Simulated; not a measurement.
## Run report: InSe, single-point calculation

System: InSe (P1, 8 atoms in the cell).
Method: DFT r2SCAN, scalar-relativistic, plane waves, PAW, no spin polarisation.

The structure derives from a Materials Project entry. It belongs to a series of runs on one base structure; here: all atoms moved at random (sigma 0.03 A a component), cell strained at random (sigma 0.05). Figures and captions count atoms from 1; the log counts them from 0 in places.

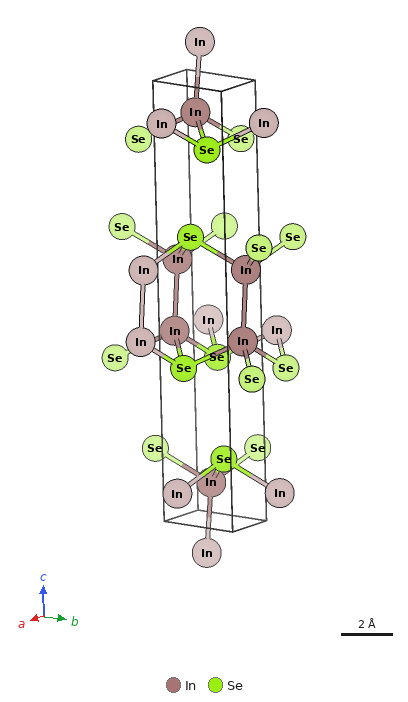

Figure 1. The structure as given in the input (ball-and-stick view of the cell of the calculation, set on other vectors, seen slightly off an axis; neighbours outside the cell are drawn fainter). An atom can appear more than once, as a periodic image. Near neighbours in the periodic cell (some may lie outside the picture): In has 1 In at 2.78 to 2.82 Å and 3 Se at 2.42 to 2.69 Å; Se has 3 In at 2.42 to 2.69 Å.

### Input file
```yaml
crystal:
  lattice:
    - [4.0657801649, 0.1167823036, -0.1177880955]
    - [-1.9317536409, 3.3234388752, 0.2831292314]
    - [-0.5253633149, 1.1548656625, 17.753779341]
  atoms:
    - { symbol: In, position: [0.0102110293, 1.0055767831, 0.5781394033] }
    - { symbol: In, position: [-0.0014322995, 0.9887624082, 0.4201518949] }
    - { symbol: In, position: [0.3285740046, 0.6543633727, 0.9228907685] }
    - { symbol: In, position: [0.3244103597, 0.6716387264, 0.0783664186] }
    - { symbol: Se, position: [0.6614017596, 0.3348998427, 0.8544883038] }
    - { symbol: Se, position: [0.6700916572, 0.3289159725, 0.1457330847] }
    - { symbol: Se, position: [0.3325601991, 0.6675153025, 0.645519229] }
    - { symbol: Se, position: [0.3408499566, 0.6816609253, 0.3547108971] }
basis:
  ecutwfc: 500
kpoints:
  mp_grid: { grid: [12, 12, 2] }
hamiltonian:
  xc: r2scan
scf:
  occupations: { method: gaussian, width: 0.05 }
output:
  forces: true
  stress: true
  eigenvalues: true
  write_density: true
  write_potential: true
  elf: true
  volumetric_format: npy
```

Run on 2 threads of Oxide Virtual Turin-like (Zen 5), 32 GiB of memory available, shared host.

Launch command:
```bash
dft run input.yaml --threads 2 --pin off --max-ram 5120MiB --backend cpu --events-out ev --progress --plain --runs-dir out
```

### Log
```
Engine: dft, x86_64-unknown-linux-gnu
Pseudopotentials: kind: paw
Pseudopotential: In, paw, valence charge 13, recommended cutoff 500 eV (meta_gga), In.paw
Pseudopotential: Se, paw, valence charge 16, recommended cutoff 500 eV (meta_gga), Se.paw
Functional definition: r2SCAN
  parameter k0 = 0.174
  parameter k1 = 0.065
  parameter a1 = 4.9479
  exchange = r2scan_x(k0 = k0, k1 = k1, a1 = a1)
  correlation = r2scan_c
Crystal: 8 atoms, lattice volume = 242.611 Å³
Basis set: ecut = 500 eV, 6155 PW (Γ), exchange–correlation on 120×120×540 points (64 copies of the dense FFT grid, shifted against one another)
Bands: 70, of which v1, the nominal top of the filled ones, is band 58 counted from 1 (57 counted from 0)
Symmetry: 1 space group operations
Space group: P1 (ITA 1), of the structure as read, at distance tolerance 6.2e-5 Å
k-points: 148 of 288 (time reversal used)
Non-local potential: In, projectors of the file, l = 0: 2, l = 1: 2, l = 2: 2, l = 3: 2
Non-local potential: Se, projectors of the file, l = 0: 2, l = 1: 2, l = 2: 3, l = 3: 1
PAW form: soft (Blöchl's): semilocal exchange-correlation on the pseudo side does not see the compensation charge
PAW frozen core: In, regenerated for the run's functional (the file was generated under x = pbe(κ = 0.804, μ = 0.2195149727645171), c = pbe(β = 0.06672455060314922))
PAW frozen core: Se, regenerated for the run's functional (the file was generated under x = pbe(κ = 0.804, μ = 0.2195149727645171), c = pbe(β = 0.06672455060314922))
PAW one-centre angular grid: In, 590 points (default); XC on 289 of its mesh's 2783 points in the sphere
PAW one-centre angular grid: Se, 590 points (default); XC on 160 Gauss nodes
Initial density: superposition of atomic densities (neutral atoms: chi_scale 0, normalization atom), corrected by the library's trained network
Initial wavefunctions: pseudopotential atomic-orbital guess
Functional: x = r2scan, c = r2scan; τ floored in thin density (d = 2e-4 eV/Å³)
SCF iter   1: F=—  HF=-44364.388484 eV  |F-HF|=—  |Δ(HF+E_count)|=         —  Δρ=5.62e-3  dr2=5.81e-2  dr2_τ=3.97e-2  ethr=1.77e-3  ⟨swp⟩=6.1  Hψ=41331  notcnv=0  defer=62
preconditioner: auto → Resta (q_TF=auto, 2.413 Å⁻¹)  ε∞=2.9  [insulator: Δε(μ)=1.018 eV  Ē_g=14.935 eV  σ=0.050 eV  W_gap=1.00  n_scr=64 (ndim 8)  ℏωp=20.8 eV  f_vac=0.152  D(μ)=0.00/eV (n_scr^D=0)  ε∞_Penn≈2.9]
SCF iter   2: F=—  HF=-44364.427819 eV  |F-HF|=—  |Δ(HF+E_count)|=   3.93e-2  Δρ=2.48e-3  dr2=1.16e-2  dr2_τ=3.61e-4  ethr=5.01e-5  ⟨swp⟩=2.0  Hψ=18287  notcnv=0  defer=1102
SCF iter   3: F=—  HF=-44364.427901 eV  |F-HF|=—  |Δ(HF+E_count)|=   8.22e-5  Δρ=6.05e-4  dr2=9.76e-4  dr2_τ=2.87e-5  ethr=1.00e-5  ⟨swp⟩=2.1  Hψ=14332  notcnv=0  defer=1102
SCF iter   4: F=—  HF=-44364.428044 eV  |F-HF|=—  |Δ(HF+E_count)|=   1.43e-4  Δρ=2.01e-4  dr2=3.34e-4  dr2_τ=4.34e-6  ethr=8.42e-7  ⟨swp⟩=2.0  Hψ=16362  notcnv=0  defer=1102
SCF iter   5: F=—  HF=-44364.428046 eV  |F-HF|=—  |Δ(HF+E_count)|=   1.78e-6  Δρ=8.90e-5  dr2=8.74e-5  dr2_τ=1.03e-6  ethr=2.88e-7  ⟨swp⟩=2.0  Hψ=10706  notcnv=0  defer=1102
SCF iter   6: F=—  HF=-44364.428028 eV  |F-HF|=—  |Δ(HF+E_count)|=   1.82e-5  Δρ=3.58e-5  dr2=4.86e-6  dr2_τ=9.31e-8  ethr=7.53e-8  ⟨swp⟩=2.0  Hψ=10215  notcnv=0  defer=1102
SCF iter   7: F=—  HF=-44364.428031 eV  |F-HF|=—  |Δ(HF+E_count)|=   2.78e-6  Δρ=1.14e-5  dr2=7.59e-7  dr2_τ=1.96e-8  ethr=4.19e-9  ⟨swp⟩=2.0  Hψ=14062  notcnv=0  defer=1102
SCF iter   8: F=-44364.428031 eV  HF=-44364.428031 eV  |F-HF|=3.83e-8  |Δ(HF+E_count)|=   1.75e-7  Δρ=3.90e-6  dr2=5.53e-8  dr2_τ=2.06e-9  ethr=8.62e-11  ⟨swp⟩=13.0  Hψ=82123  notcnv=0
SCF 1 converged in 8 iterations: F = -44364.428031 eV  dr2 = 5.53e-8
  greatest PAW one-centre occupation: 1.000 electrons in one spin orbital (limit 2), on the Se atom at site 6 (counted from 0), in its partial waves of l = 2
SCF converged after 8 iterations
Free energy (F): -44364.428031 eV
Harris-Foulkes:  -44364.428031 eV  (|F-HF|=3.83e-8)
Internal energy: -44364.428031 eV  (E = F + TS)
E sigma→0 (E₀):  -44364.428031 eV
Fermi energy:    7.008185 eV
--- Per-component energies (eV) ---
  E_band       = -1970.265151
  E_kinetic    = 1452.281874
  E_local      = -16774.151610  (includes V_loc(G=0)·N_el)
  E_nonlocal   = -910.164731
  E_hartree    = 7743.840607
  E_xc         = -1198.419176
  E_vxc        = -851.930669  (∫ρ·V_xc dr)
  E_paw        = -24438.750896  (= ΣΔE_a)
  E_vpaw       = -424.640183  (= ΣTr[D̂ρ^β])
  E_aug_tail   = -0.000792  (compensation charges beyond the density's cutoff)
  E_vtau       = 50.661907  (kinetic-family band-sum trace: ∫τ·v_τ [+ j·A + Jᵃ·Aᵃ] dr)
  E_ewald      = -10235.866408
  E_core_change = -3.196898  (= ΣΔE_core)
  E_smearing   = -0.000000  (= −TS)
  E_closure    = 0.000000  (closes the sum)
  Σ components = -44364.428031   (vs F -44364.428031, Δ=0.00e0)
--- Forces (eV/Å), atoms counted from 1 ---
  atom   1  In    -1.38635865     0.68943309    -0.98043839
  atom   2  In    -0.08698104    -0.76905663     1.01990139
  atom   3  In    -0.10924603    -1.09839573     0.55429571
  atom   4  In    -0.45830686     0.43778246    -0.56949963
  atom   5  Se    -0.00336070     1.40470897    -0.78266707
  atom   6  Se     0.59417318    -0.72370589     0.78943047
  atom   7  Se     1.52076641    -1.00078852     1.00671287
  atom   8  Se    -0.07063873     1.06005445    -1.03773258
  max |Σ_I F_I| component: 4.76e-5 eV/Å
--- Stress (GPa, compression-positive) ---
        3.464856      -2.348521       2.016637
       -2.348521       5.762850      -4.104643
        2.016637      -4.104643       2.805787
  P = ⅓ Tr σ = 4.0112 GPa (40.112 kbar)
--- Band table (eV; the first three rows and the last of 148) ---
  k-point 0: bands = ["-41.7561", "-41.7542", "-41.7150", "-41.7130", "-41.7095", "-41.6986", "-41.6845", "-41.6764", "-41.6633", "-41.6603", "-41.6597", "-41.6543", "-41.6495", "-41.6493", "-41.6240", "-41.6141", "-41.6137", "-41.6022", "-41.5968", "-41.5869", "-8.8559", "-8.8480", "-8.7053", "-8.6644", "-8.6443", "-8.6353", "-8.5814", "-8.5786", "-8.5532", "-8.5410", "-8.5246", "-8.5054", "-8.5020", "-8.4927", "-8.3583", "-8.3465", "-8.3170", "-8.3164", "-8.2926", "-8.2896", "-7.5205", "-7.4328", "-7.2618", "-7.1785", "0.2404", "0.4695", "2.5318", "3.1453", "4.8072", "4.8375", "4.9305", "5.0098", "5.2601", "5.3851", "5.4188", "5.4412", "5.4578", "6.4886", "7.5277", "8.2061", "9.0122", "9.0473", "11.0659", "11.0777", "11.5732", "11.6011", "12.3414", "12.4033", "12.7272", "12.8137"]
  k-point 1: bands = ["-41.7561", "-41.7542", "-41.7150", "-41.7130", "-41.7095", "-41.6986", "-41.6845", "-41.6764", "-41.6633", "-41.6603", "-41.6597", "-41.6543", "-41.6495", "-41.6493", "-41.6240", "-41.6141", "-41.6137", "-41.6022", "-41.5968", "-41.5869", "-8.8558", "-8.8482", "-8.7052", "-8.6645", "-8.6443", "-8.6353", "-8.5814", "-8.5786", "-8.5532", "-8.5410", "-8.5246", "-8.5054", "-8.5020", "-8.4927", "-8.3581", "-8.3468", "-8.3170", "-8.3164", "-8.2926", "-8.2896", "-7.5055", "-7.4583", "-7.2315", "-7.1983", "0.2955", "0.3996", "2.8144", "2.8249", "4.8088", "4.8358", "4.9317", "5.0104", "5.2596", "5.3834", "5.4230", "5.4491", "5.8965", "5.9444", "7.9174", "7.9622", "9.0130", "9.0471", "11.0639", "11.0791", "11.5735", "11.6047", "12.3488", "12.4019", "12.7178", "12.7915"]
  k-point 2: bands = ["-41.7561", "-41.7542", "-41.7150", "-41.7130", "-41.7095", "-41.6987", "-41.6845", "-41.6764", "-41.6633", "-41.6603", "-41.6597", "-41.6543", "-41.6495", "-41.6492", "-41.6240", "-41.6141", "-41.6137", "-41.6022", "-41.5968", "-41.5869", "-8.8633", "-8.8604", "-8.7371", "-8.7003", "-8.6472", "-8.6430", "-8.6132", "-8.5907", "-8.5486", "-8.5390", "-8.5208", "-8.5038", "-8.4962", "-8.4909", "-8.3552", "-8.3511", "-8.3089", "-8.3074", "-8.2795", "-8.2778", "-7.4304", "-7.3469", "-7.1843", "-7.1042", "0.2929", "0.5066", "2.5574", "3.0726", "4.5336", "4.6300", "4.7391", "4.8210", "4.9650", "5.0053", "5.0530", "5.2079", "5.6287", "6.4676", "7.9792", "8.5136", "9.3284", "9.3679", "11.0021", "11.0596", "11.2901", "11.4000", "12.2293", "12.3834", "12.6327", "12.7960"]
  k-point 147: bands = ["-41.7561", "-41.7537", "-41.7148", "-41.7128", "-41.7095", "-41.6987", "-41.6843", "-41.6764", "-41.6633", "-41.6599", "-41.6598", "-41.6543", "-41.6492", "-41.6488", "-41.6240", "-41.6142", "-41.6138", "-41.6020", "-41.5969", "-41.5867", "-9.0975", "-9.0642", "-9.0347", "-8.9837", "-8.7177", "-8.6729", "-8.6113", "-8.5981", "-8.5502", "-8.5414", "-8.4566", "-8.4522", "-8.4402", "-8.3969", "-8.3729", "-8.3626", "-8.3100", "-8.3055", "-8.1485", "-8.1417", "-6.1253", "-6.0598", "-5.9805", "-5.9009", "-0.1708", "-0.1065", "0.5260", "0.6922", "3.0898", "3.2990", "3.7261", "3.8177", "3.9811", "3.9895", "4.0732", "4.1428", "5.0953", "5.2416", "7.9452", "8.2632", "8.5556", "8.7687", "10.1296", "10.2258", "11.2781", "11.3991", "11.6584", "11.7269", "13.0763", "13.3543"]
```

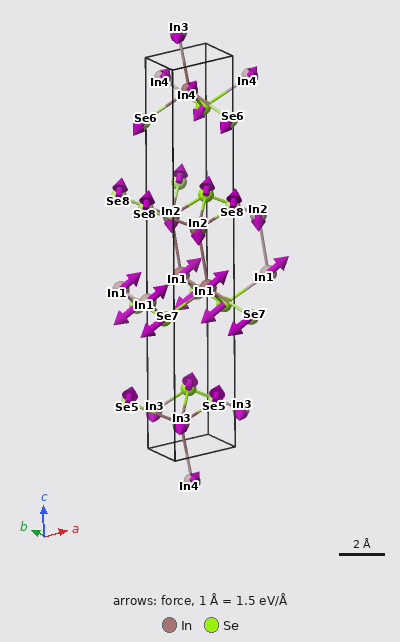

Figure 2. Forces on the atoms as pink arrows (ball-and-stick view of the cell of the calculation, set on other vectors, seen slightly off an axis; neighbours outside the cell are drawn fainter; atoms are numbered from 1 in the order of the input). The largest act on Se7 (2.08 eV/Å); In1 (1.83 eV/Å); Se5 (1.61 eV/Å); Se8 (1.49 eV/Å), among others. The geometry is not a stationary point of this energy.

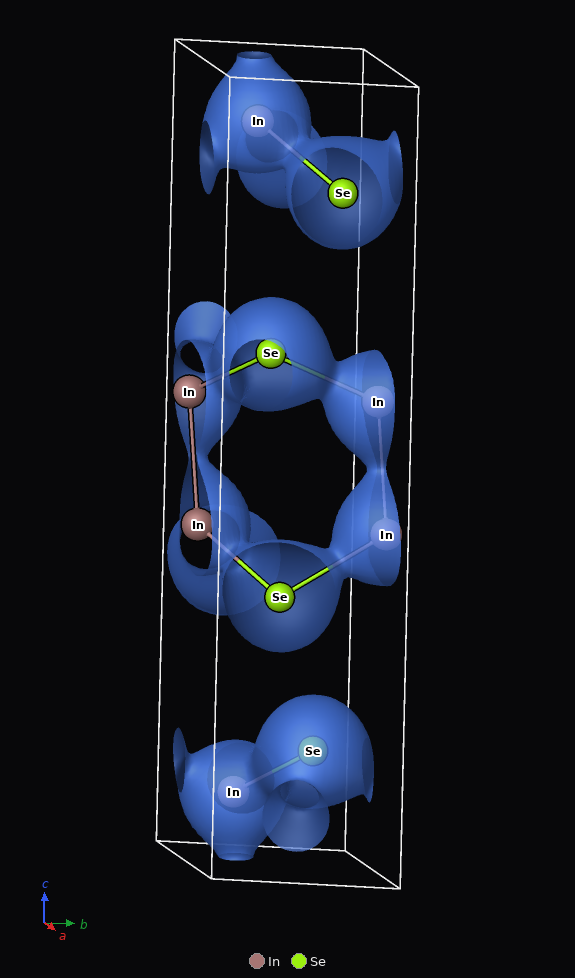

Figure 3. Isosurface of the valence pseudo-density at 0.3 e/Å³ (blue), seen slightly off an axis. Sticks mark near contacts. The outline is the cell set on symmetry axes. At this value the density is joined into sheets; it holds about 85 % of the electrons treated as valence (semicore included). On the grid the lowest density along these lines, outside the cores, is 0.57 e/Å³ (In–Se, 2.42 Å), 0.34 e/Å³ (In–In, 2.78 Å), 0.53 e/Å³ (In–Se, 2.46 Å) and 0.49 e/Å³ (In–Se, 2.51 Å). Core electrons are frozen (PAW), so the fields are smoothed inside the atomic spheres.

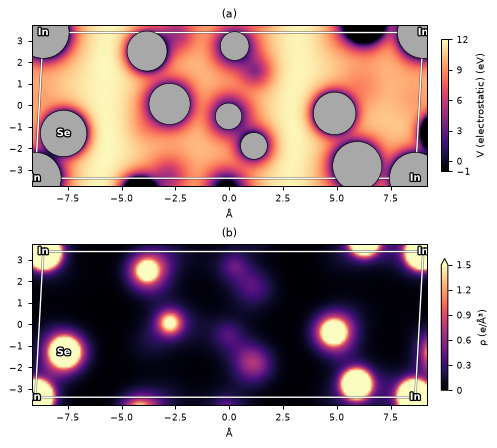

Figure 4. (a) electrostatic potential (local pseudopotential plus Hartree) felt by an electron; (b) valence electron density on the (11̄0) plane of the conventional cell. Grey discs, where drawn, cover atomic cores. Atoms in the plane: In and Se. In–Se (2.46 Å): ρ is about 0.54 e/Å³ halfway. Away from the nuclei the density in this plane falls to 0.005 e/Å³ at its lowest. Outside the cores the potential energy rises away from the atoms and is highest about 2.0 Å from the nearest atoms; outside the discs it spans about 12 eV, and its zero is arbitrary.

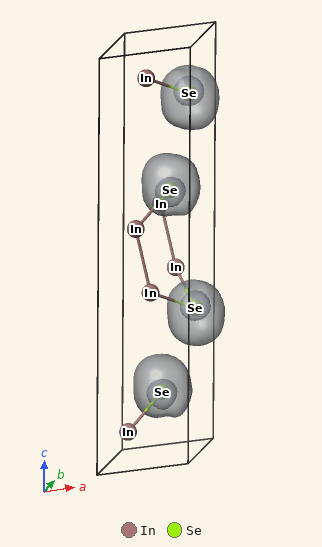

Figure 5. Isosurface of the electron localisation function at 0.7 (grey), seen slightly off an axis. Only the valence region is drawn (cores and ρ < 0.01 e/Å³ removed). Sticks mark near contacts. The outline is the cell set on symmetry axes. Along the contacts the grid gives the following. In–Se (2.42 Å): the ELF is about 0.50 at the midpoint. In–In (2.78 Å): the ELF is about 0.60 at the midpoint.

### Results in brief

- outcome: converged
- space group (tolerance 0.01 Å): P1 (1)
- electrons treated: 116
- free energy: −44364.4280 eV
- Fermi energy: 7.008 eV
- gap on the k-point mesh: 1.04 eV
- pressure: 4.01 GPa
- largest force (length of the vector): 2.080 eV/Å
- wall time: 3.5 min (CPU time 6.8 min)
- peak memory: 2.4 GiB
